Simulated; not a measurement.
**Phonon calculation, with input and output: NaHF₂**

- system: NaHF₂ (R-3m, 4 atoms in the cell)
- method: DFT, PBEsol, plane waves, PAW, no spin polarisation

The structure derives from an entry of the Crystallography Open Database. Figures and captions count atoms from 1; the log counts them from 0 in places.

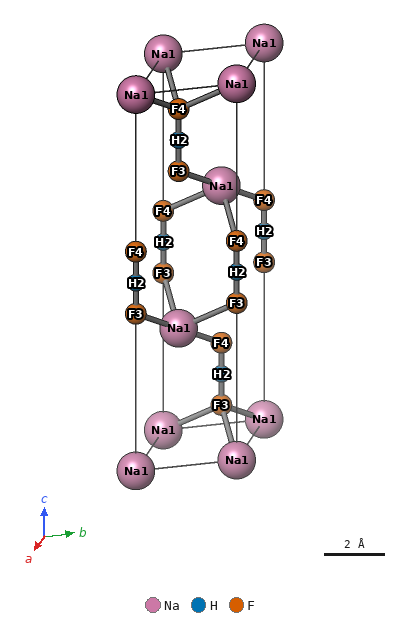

Figure 1. The structure as given in the input (ball-and-stick view of the cell 3 times as large as that of the calculation, set on its symmetry axes, seen at an oblique angle; atoms are numbered from 1 in the order of the input). An atom can appear more than once, as a periodic image.

**Key numbers**

```json
{"quantity": "outcome", "value": "converged"}
{"quantity": "space group (tolerance 0.01 Å)", "value": "R-3m (166)"}
{"quantity": "electrons treated", "value": "24"}
{"quantity": "free energy", "value": "−3095.9024 eV"}
{"quantity": "Fermi energy", "value": "−1.950 eV"}
{"quantity": "gap on the k-point mesh", "value": "6.86 eV"}
{"quantity": "largest force (length of the vector)", "value": "0.002 eV/Å"}
{"quantity": "hardware", "value": "1 thread of Intel Xeon (Sapphire Rapids), 64 GiB of memory available, shared host"}
{"quantity": "wall time", "value": "34 s"}
{"quantity": "peak memory", "value": "0.5 GiB"}
```

**Remarks**

Settings chosen away from the usual ones: scf.mixing.preconditioner = "resta", kpoints.mp_grid.shift = [0.5, 0.5, 0.5].

**The input**
```yaml
crystal:
  lattice:
    - [1.75627667448, 1.01398681078, 4.62264932676]
    - [-1.75627667448, 1.01398681078, 4.62264932676]
    - [0.0, -2.02797362156, 4.62264932676]
  atoms:
    - { symbol: Na, position: [0.0, 0.0, 0.0] }
    - { symbol: H, position: [0.5, 0.5, 0.5] }
    - { symbol: F, position: [0.41741956528, 0.41741956528, 0.41741956528] }
    - { symbol: F, position: [0.58258043472, 0.58258043472, 0.58258043472] }
kpoints:
  mp_grid: { grid: [8, 8, 8], shift: [0.5, 0.5, 0.5] }
scf:
  occupations: { method: fixed }
  mixing: { preconditioner: resta }
hamiltonian:
  xc: pbesol
  pseudopotentials: { kind: paw }
phonons:
  supercell: [1, 1, 1]
```

Command:
```bash
dft run input.yaml --threads 1 --pin off --max-ram 3072MiB --backend cpu --events-out ev --progress --plain --runs-dir out
```

**Output**
```
Engine: dft, x86_64-unknown-linux-gnu
Pseudopotentials: kind: paw
Pseudopotential: Na, paw, valence charge 9, recommended cutoff 420 eV (normal), Na.paw
Pseudopotential: H, paw, valence charge 1, recommended cutoff 420 eV (normal), H.paw
Pseudopotential: F, paw, valence charge 7, recommended cutoff 420 eV (normal), F.paw
Functional definition: PBEsol
  exchange = pbesol_x
  correlation = pbesol_c
Crystal: 4 atoms, lattice volume = 49.393 Å³
Basis set: ecut = 420 eV, 969 PW (Γ), exchange–correlation on 72×72×72 points (8 copies of the dense FFT grid, shifted against one another)
Bands: 16, of which v1, the nominal top of the filled ones, is band 12 counted from 1 (11 counted from 0)
Symmetry: 12 space group operations
k-points: 60 of 512
Non-local potential: Na, projectors of the file, l = 0: 3, l = 1: 2, l = 2: 1
Non-local potential: H, projectors of the file, l = 0: 2, l = 1: 1
Non-local potential: F, projectors of the file, l = 0: 2, l = 1: 2, l = 2: 1
PAW form: soft (Blöchl's): semilocal exchange-correlation on the pseudo side does not see the compensation charge
PAW frozen core: Na, regenerated for the run's functional, and the local potential with it (the file was generated under x = pbe(κ = 0.804, μ = 0.2195149727645171), c = pbe(β = 0.06672455060314922))
PAW frozen core: F, regenerated for the run's functional, and the local potential with it (the file was generated under x = pbe(κ = 0.804, μ = 0.2195149727645171), c = pbe(β = 0.06672455060314922))
PAW one-centre angular grid: Na, 110 points (default); XC on 64 Gauss nodes
PAW one-centre angular grid: H, 110 points (default); XC on 64 Gauss nodes
PAW one-centre angular grid: F, 110 points (default); XC on 64 Gauss nodes
Initial density: superposition of atomic densities (neutral atoms: chi_scale 0, normalization atom), corrected by the library's trained network
Initial wavefunctions: pseudopotential atomic-orbital guess
Functional: x = pbesol(κ = 0.804, μ = 0.12345679012345678), c = pbesol(β = 0.046)
SCF iter   1: F=—  HF=-3095.908813 eV  |F-HF|=—  |Δ(HF+E_count)|=         —  Δρ=9.16e-3  dr2=2.21e-2  ethr=1.77e-3  ⟨swp⟩=4.1  Hψ=4496  notcnv=0  defer=96
preconditioner: resta → Resta (q_TF=auto, 2.419 Å⁻¹)  ε∞=2.3, the Penn estimate 2.254010281819277  [insulator: Δε(μ)=6.723 eV  Ē_g=22.130 eV  ℏωp=24.8 eV]
SCF iter   2: F=—  HF=-3095.902305 eV  |F-HF|=—  |Δ(HF+E_count)|=   6.51e-3  Δρ=1.68e-3  dr2=5.67e-4  ethr=9.23e-5  ⟨swp⟩=2.0  Hψ=1895  notcnv=0  defer=120
SCF iter   3: F=—  HF=-3095.902288 eV  |F-HF|=—  |Δ(HF+E_count)|=   1.71e-5  Δρ=5.75e-4  dr2=7.38e-5  ethr=2.36e-6  ⟨swp⟩=2.0  Hψ=1718  notcnv=0  defer=120
SCF iter   4: F=—  HF=-3095.902368 eV  |F-HF|=—  |Δ(HF+E_count)|=   8.07e-5  Δρ=1.18e-4  dr2=4.81e-6  ethr=3.08e-7  ⟨swp⟩=2.0  Hψ=1445  notcnv=0  defer=120
SCF iter   5: F=—  HF=-3095.902380 eV  |F-HF|=—  |Δ(HF+E_count)|=   1.12e-5  Δρ=1.97e-5  dr2=2.62e-7  ethr=2.01e-8  ⟨swp⟩=2.2  Hψ=1474  notcnv=0  defer=17
SCF iter   6: F=—  HF=-3095.902378 eV  |F-HF|=—  |Δ(HF+E_count)|=   1.66e-6  Δρ=2.67e-6  dr2=4.59e-9  ethr=1.09e-9  ⟨swp⟩=2.2  Hψ=1408  notcnv=0
SCF iter   7: F=—  HF=-3095.902378 eV  |F-HF|=—  |Δ(HF+E_count)|=   9.62e-9  Δρ=4.89e-7  dr2=9.91e-11  ethr=1.91e-11  ⟨swp⟩=2.5  Hψ=1642  notcnv=0
SCF iter   8: F=-3095.902378 eV  HF=-3095.902378 eV  |F-HF|=1.23e-11  |Δ(HF+E_count)|=  3.60e-10  Δρ=8.15e-8  dr2=2.71e-12  ethr=1.00e-12  ⟨swp⟩=5.7  Hψ=4335  notcnv=0
SCF 1 converged in 8 iterations: F = -3095.902378 eV  dr2 = 2.71e-12
  greatest PAW one-centre occupation: 0.999 electrons in one spin orbital (limit 2), on the Na atom at site 0 (counted from 0), in its partial waves of l = 0
Symmetry: 2 space group operations
k-points: 144 of 512 (time reversal used)
Initial density: handed on by an earlier stage of this run
Initial wavefunctions: those handed on with the density
iter 1 solved again at ethr=1.17e-7 eV; its pass at ethr=3.10e-3 eV (dr2=2.80e-5 eV) is discarded
SCF iter   1: F=—  HF=-3095.902399 eV  |F-HF|=—  |Δ(HF+E_count)|=         —  Δρ=4.52e-4  dr2=5.89e-5  ethr=1.17e-7  ⟨swp⟩=2.8  Hψ=12002  notcnv=0  defer=154
eigensolver tolerance schedule calibrated: the retry pair's looser diagonalisation under-reported the residual by θ = 0.52 (0.12/decade); ethr = c·dr2/N_el runs at the constant in force after the calibration composes with the one it found (an armed cap, an earlier calibration), c = 7.1e-2
preconditioner: resta → Resta (q_TF=auto, 2.419 Å⁻¹)  ε∞=2.2, the Penn estimate 2.2426427472076083  [insulator: Δε(μ)=6.860 eV  Ē_g=22.231 eV  ℏωp=24.8 eV]
SCF iter   2: F=—  HF=-3095.902380 eV  |F-HF|=—  |Δ(HF+E_count)|=   1.92e-5  Δρ=2.29e-4  dr2=1.63e-5  ethr=1.17e-7  ⟨swp⟩=2.0  Hψ=2730  notcnv=0  defer=88
SCF iter   3: F=—  HF=-3095.902371 eV  |F-HF|=—  |Δ(HF+E_count)|=   8.86e-6  Δρ=7.08e-5  dr2=1.52e-6  ethr=4.82e-8  ⟨swp⟩=2.2  Hψ=3692  notcnv=0  defer=2
SCF iter   4: F=—  HF=-3095.902371 eV  |F-HF|=—  |Δ(HF+E_count)|=   3.35e-7  Δρ=1.21e-5  dr2=6.05e-8  ethr=4.50e-9  ⟨swp⟩=2.1  Hψ=3659  notcnv=0
SCF iter   5: F=—  HF=-3095.902371 eV  |F-HF|=—  |Δ(HF+E_count)|=   1.99e-8  Δρ=7.55e-6  dr2=1.42e-8  ethr=1.79e-10  ⟨swp⟩=2.0  Hψ=3647  notcnv=0
SCF iter   6: F=—  HF=-3095.902371 eV  |F-HF|=—  |Δ(HF+E_count)|=   2.40e-9  Δρ=1.57e-6  dr2=6.73e-10  ethr=4.22e-11  ⟨swp⟩=2.0  Hψ=3141  notcnv=0
SCF iter   7: F=—  HF=-3095.902371 eV  |F-HF|=—  |Δ(HF+E_count)|=  7.32e-11  Δρ=2.53e-7  dr2=1.73e-11  ethr=1.99e-12  ⟨swp⟩=2.0  Hψ=3824  notcnv=0
SCF iter   8: F=-3095.902371 eV  HF=-3095.902371 eV  |F-HF|=1.82e-12  |Δ(HF+E_count)|=  5.00e-12  Δρ=1.34e-7  dr2=4.54e-12  ethr=1.00e-12  ⟨swp⟩=5.8  Hψ=9146  notcnv=0
SCF 2 converged in 8 iterations: F = -3095.902371 eV  dr2 = 4.54e-12
iter 1 solved again at ethr=4.29e-8 eV; its pass at ethr=3.10e-3 eV (dr2=1.03e-5 eV) is discarded
SCF iter   1: F=—  HF=-3095.902358 eV  |F-HF|=—  |Δ(HF+E_count)|=         —  Δρ=1.70e-4  dr2=9.22e-6  ethr=4.29e-8  ⟨swp⟩=2.2  Hψ=11040  notcnv=0  defer=159
preconditioner: resta → Resta (q_TF=auto, 2.419 Å⁻¹)  ε∞=2.2, the Penn estimate 2.2426456161131054  [insulator: Δε(μ)=6.860 eV  Ē_g=22.231 eV  ℏωp=24.8 eV]
SCF iter   2: F=—  HF=-3095.902358 eV  |F-HF|=—  |Δ(HF+E_count)|=   5.98e-7  Δρ=9.49e-5  dr2=2.42e-6  ethr=3.84e-8  ⟨swp⟩=2.0  Hψ=2846  notcnv=0  defer=76
SCF iter   3: F=—  HF=-3095.902358 eV  |F-HF|=—  |Δ(HF+E_count)|=   4.70e-7  Δρ=3.39e-5  dr2=6.92e-7  ethr=1.01e-8  ⟨swp⟩=2.3  Hψ=3303  notcnv=0
SCF iter   4: F=—  HF=-3095.902358 eV  |F-HF|=—  |Δ(HF+E_count)|=   1.03e-7  Δρ=8.13e-6  dr2=2.35e-8  ethr=2.88e-9  ⟨swp⟩=2.4  Hψ=3304  notcnv=0
SCF iter   5: F=—  HF=-3095.902358 eV  |F-HF|=—  |Δ(HF+E_count)|=   1.57e-8  Δρ=9.68e-7  dr2=3.81e-10  ethr=9.79e-11  ⟨swp⟩=2.7  Hψ=3934  notcnv=0
SCF iter   6: F=—  HF=-3095.902358 eV  |F-HF|=—  |Δ(HF+E_count)|=  8.66e-10  Δρ=2.27e-7  dr2=1.96e-11  ethr=1.59e-12  ⟨swp⟩=2.4  Hψ=3495  notcnv=0
SCF iter   7: F=-3095.902358 eV  HF=-3095.902358 eV  |F-HF|=3.18e-12  |Δ(HF+E_count)|=  5.37e-11  Δρ=9.59e-8  dr2=2.24e-12  ethr=1.00e-12  ⟨swp⟩=5.8  Hψ=9631  notcnv=0
SCF 3 converged in 7 iterations: F = -3095.902358 eV  dr2 = 2.24e-12
iter 1 solved again at ethr=8.36e-8 eV; its pass at ethr=3.10e-3 eV (dr2=2.01e-5 eV) is discarded
SCF iter   1: F=—  HF=-3095.902350 eV  |F-HF|=—  |Δ(HF+E_count)|=         —  Δρ=2.81e-4  dr2=7.62e-6  ethr=8.36e-8  ⟨swp⟩=2.9  Hψ=11595  notcnv=0  defer=173
preconditioner: resta → Resta (q_TF=auto, 2.419 Å⁻¹)  ε∞=2.2, the Penn estimate 2.2423612051559227  [insulator: Δε(μ)=6.862 eV  Ē_g=22.234 eV  ℏωp=24.8 eV]
SCF iter   2: F=—  HF=-3095.902353 eV  |F-HF|=—  |Δ(HF+E_count)|=   2.17e-6  Δρ=1.37e-4  dr2=1.53e-6  ethr=3.18e-8  ⟨swp⟩=2.2  Hψ=3201  notcnv=0  defer=111
SCF iter   3: F=—  HF=-3095.902354 eV  |F-HF|=—  |Δ(HF+E_count)|=   9.51e-7  Δρ=4.04e-5  dr2=2.92e-7  ethr=6.37e-9  ⟨swp⟩=2.0  Hψ=3169  notcnv=0  defer=1
SCF iter   4: F=—  HF=-3095.902354 eV  |F-HF|=—  |Δ(HF+E_count)|=   2.12e-8  Δρ=5.82e-6  dr2=1.24e-8  ethr=1.22e-9  ⟨swp⟩=2.0  Hψ=3152  notcnv=0  defer=1
SCF iter   5: F=—  HF=-3095.902354 eV  |F-HF|=—  |Δ(HF+E_count)|=   4.20e-9  Δρ=3.61e-6  dr2=3.62e-9  ethr=5.19e-11  ⟨swp⟩=2.0  Hψ=3888  notcnv=0  defer=1
SCF iter   6: F=—  HF=-3095.902354 eV  |F-HF|=—  |Δ(HF+E_count)|=  6.10e-10  Δρ=9.29e-7  dr2=2.20e-10  ethr=1.51e-11  ⟨swp⟩=2.0  Hψ=3219  notcnv=0  defer=1
SCF iter   7: F=—  HF=-3095.902354 eV  |F-HF|=—  |Δ(HF+E_count)|=  1.68e-10  Δρ=1.24e-7  dr2=6.77e-12  ethr=1.00e-12  ⟨swp⟩=2.0  Hψ=3081  notcnv=0  defer=1
SCF iter   8: F=-3095.902354 eV  HF=-3095.902354 eV  |F-HF|=0.00e0  |Δ(HF+E_count)|=  1.09e-11  Δρ=3.28e-8  dr2=4.29e-13  ethr=1.00e-12  ⟨swp⟩=5.0  Hψ=8875  notcnv=0
SCF 4 converged in 8 iterations: F = -3095.902354 eV  dr2 = 4.29e-13
iter 1 solved again at ethr=9.55e-12 eV; its pass at ethr=3.10e-3 eV (dr2=2.29e-9 eV) is discarded
SCF iter   1: F=—  HF=-3095.902356 eV  |F-HF|=—  |Δ(HF+E_count)|=         —  Δρ=5.76e-6  dr2=1.60e-9  ethr=9.55e-12  ⟨swp⟩=2.7  Hψ=11990  notcnv=0  defer=144
preconditioner: resta → Resta (q_TF=auto, 2.419 Å⁻¹)  ε∞=2.2, the Penn estimate 2.24286855030999  [insulator: Δε(μ)=6.859 eV  Ē_g=22.229 eV  ℏωp=24.8 eV]
SCF iter   2: F=—  HF=-3095.902358 eV  |F-HF|=—  |Δ(HF+E_count)|=   2.24e-6  Δρ=2.82e-6  dr2=3.28e-10  ethr=6.67e-12  ⟨swp⟩=2.3  Hψ=4079  notcnv=0  defer=144
SCF iter   3: F=—  HF=-3095.902358 eV  |F-HF|=—  |Δ(HF+E_count)|=  2.17e-10  Δρ=9.55e-7  dr2=5.10e-11  ethr=1.37e-12  ⟨swp⟩=2.5  Hψ=3430  notcnv=0  defer=144
SCF iter   4: F=-3095.902358 eV  HF=-3095.902358 eV  |F-HF|=1.36e-12  |Δ(HF+E_count)|=  3.32e-11  Δρ=7.65e-8  dr2=1.02e-12  ethr=1.00e-12  ⟨swp⟩=4.3  Hψ=9568  notcnv=0
SCF 5 converged in 4 iterations: F = -3095.902358 eV  dr2 = 1.02e-12
SCF converged after 8 iterations
Free energy (F): -3095.902378 eV
Harris-Foulkes:  -3095.902378 eV  (|F-HF|=1.23e-11)
Internal energy: -3095.902378 eV  (E = F + TS)
E sigma→0 (E₀):  -3095.902378 eV
Fermi energy:    -1.950231 eV
--- Per-component energies (eV) ---
  E_band       = -343.690129
  E_kinetic    = 546.941104
  E_local      = -2695.236116  (includes V_loc(G=0)·N_el)
  E_nonlocal   = 265.077484
  E_hartree    = 987.517420
  E_xc         = -204.670126
  E_vxc        = -264.127857  (∫ρ·V_xc dr)
  E_paw        = -641.439579  (= ΣΔE_a)
  E_vpaw       = -171.382920  (= ΣTr[D̂ρ^β])
  E_aug_tail   = 0.003377  (compensation charges beyond the density's cutoff)
  E_ewald      = -1354.235521
  E_core_change = 0.139579  (= ΣΔE_core)
  E_smearing   = -0.000000  (= −TS)
  E_closure    = 0.000000  (closes the sum)
  Σ components = -3095.902378   (vs F -3095.902378, Δ=0.00e0)
--- Forces (eV/Å), atoms counted from 1 ---
  atom   1  Na     0.00000000    -0.00000000     0.00000000
  atom   2  H     -0.00000000     0.00000000    -0.00000000
  atom   3  F      0.00000000     0.00000000    -0.00167387
  atom   4  F     -0.00000000    -0.00000000     0.00167387
  max |Σ_I F_I| component: 1.16e-18 eV/Å
--- Band table (eV; the first three rows and the last of 60) ---
  k-point 0: bands = ["-48.2839", "-22.2538", "-21.2156", "-20.3449", "-20.3449", "-20.1387", "-6.7893", "-2.4524", "-2.4524", "-2.1491", "-2.1488", "-2.1488", "4.9101", "10.8044", "12.5820", "15.3274"]
  k-point 1: bands = ["-48.2834", "-22.2555", "-21.1876", "-20.3472", "-20.3334", "-20.1721", "-6.7222", "-2.6631", "-2.4749", "-2.2339", "-2.1623", "-2.1313", "5.3676", "10.6802", "13.0252", "14.8489"]
  k-point 2: bands = ["-48.2820", "-22.2611", "-21.1201", "-20.3528", "-20.3045", "-20.2486", "-6.6008", "-3.0583", "-2.5276", "-2.3088", "-2.2174", "-2.1953", "6.4521", "10.8792", "13.0870", "13.5207"]
  k-point 59: bands = ["-48.2834", "-22.2231", "-21.1660", "-20.3472", "-20.3031", "-20.2886", "-6.2547", "-2.9953", "-2.7306", "-2.6533", "-2.0173", "-1.9659", "6.9299", "7.9526", "13.9663", "15.1429"]
--- Phonons: 4 displaced members + reference (amplitude 0.0025 Å, Σ member SCF iterations 27) ---
  symmetry images taken by strict's conditions (phonons.symmetry_images: auto; settled by no image being taken that strict refuses)
  ASR residual: 8.054e-4 → 0.000e0 eV/Å²; symmetrization residual: 2.055e-4 eV/Å²
  largest component of a force at the reference: 1.7e-3 eV/Å
  ASR residual per site (eV/Å²): 6.95e-4 8.05e-4 3.38e-4 3.38e-4
  Γ frequencies (cm⁻¹): 0.00 0.00 0.00 144.09 144.09 188.25 200.87 200.87 643.35 1180.29 1180.29 1589.61
  density of states and harmonic sums: on the 21×21×21 q-mesh, interpolated from the force constants of a 1×1×1 supercell (no non-analytic term)
  largest difference from the sums on the solved wave vectors: F 5.46e-1 eV, S 8.04e-4 and C_V 2.58e-4 eV/K
  zero-point energy: 0.353337 eV/cell   skipped modes (ω ≤ 0): 3   left out of the sums: 2.70e-5 of the cell's modes: C_V's classical limit lies that fraction below 3 k_B per atom; for a crystal, a wire or a layer, F and S can be off by more, and a phonons.interpolated_qmesh denser along its periods is the remedy for the sampling
```

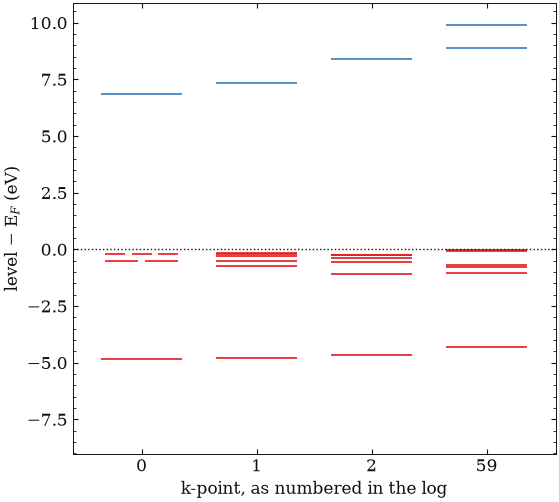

Figure 2. Kohn–Sham levels near the Fermi level (dotted) at the few k-points that the log prints; levels within 0.02 eV of each other stand side by side. Among these points the highest filled and lowest empty levels are 6.88 eV apart; the gap on the full mesh, 6.86 eV, has an edge at a point that isn't printed.
